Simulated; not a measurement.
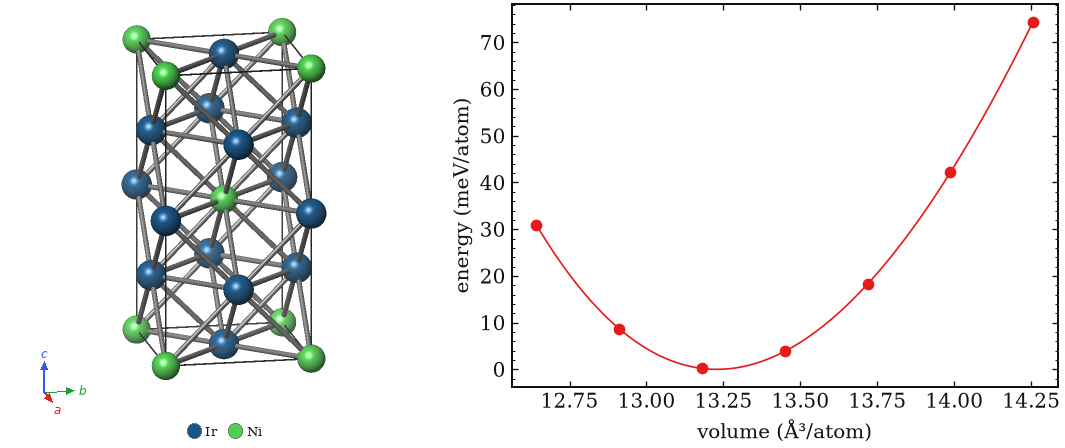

Plotted: energy against volume for NiIr₃, space group I4/mmm (No. 139). The conventional cell is drawn beside the plot.

Structure:
```
Ir Ni
1.0
    -1.88095    1.88095    3.80138
     1.88095   -1.88095    3.80138
     1.88095    1.88095   -3.80138
Ir Ni
3 1
Cartesian
  0.0000 0.0000 3.8014
  1.8810 0.0000 1.9007
  0.0000 1.8810 1.9007
  0.0000 0.0000 0.0000
```

Computed with an electronic-structure code: all-electron LAPW DFT, collinear spins; energies at scaled volumes of the given cell, shape and fractions fixed, counted from the fit's minimum, third-order Birch-Murnaghan fit. Level: PBEsol, collinear spin.

k mesh 10×10×10; occupations Fermi–Dirac; smearing width 0.05 eV; potentials all electron LAPW, scalar relativistic; program settings basis error eV/atom 0.001.

From this curve and the settings, what does the calculation give for the pressure at the same points?

The pressure falls from 17.66 GPa at volume 12.64 Å³/atom to −21.54 GPa at 14.26 Å³/atom, and changes sign near 13.23 Å³/atom.

| volume (Å³/atom) | pressure (GPa) |
| --- | --- |
| 12.64 | 17.66 |
| 12.91 | 8.98 |
| 13.18 | 1.30 |
| 13.45 | −5.50 |
| 13.72 | −11.52 |
| 13.99 | −16.84 |
| 14.26 | −21.54 |

Keep in mind: the program warns: seeded moment not kept; shape and atomic fractions are frozen while scaling, which makes layered, chain and framework solids too stiff.

Cost: the PBEsol equation of state behind this (4 atoms in its input) needed 19 min on 4 threads of Arm Neoverse V2. The host was shared with other jobs. The program was a development build.
